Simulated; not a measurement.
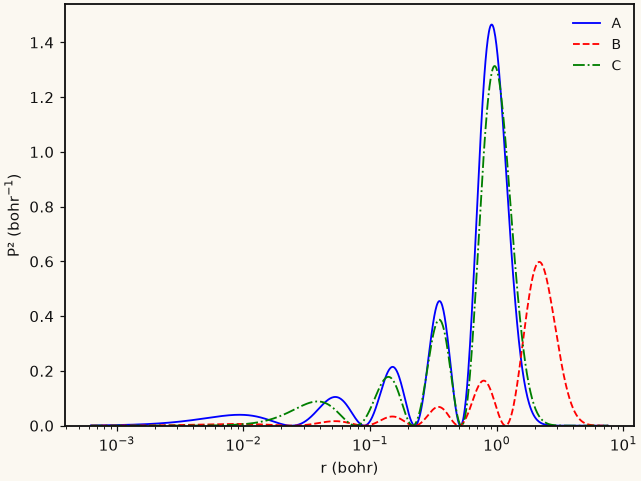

The Hg³⁺ ion; electrons: [Xe] 4f14 5d8 6s1 (high spin). The calculation used the in-house radial solver at this level: non-relativistic Kohn-Sham, PBE, spin-polarised, spherical densities, point nucleus.

The plot shows the radial probability densities P² of 5p up, 5s up and 6s up.

> Which curve belongs to which orbital?

A is 5s up; B is 6s up; C is 5p up. 5s up: outer maximum at 0.913 bohr, ⟨r⟩ = 0.994 bohr, 4 nodes, eigenvalue −131.3 eV; 5p up: outer maximum at 0.964 bohr, ⟨r⟩ = 1.07 bohr, 3 nodes, eigenvalue −99.3 eV; 6s up: outer maximum at 2.17 bohr, ⟨r⟩ = 2.39 bohr, 5 nodes, eigenvalue −32.5 eV.

Timing: the run behind this took 0.31 s of wall time on one thread (processor not recorded).
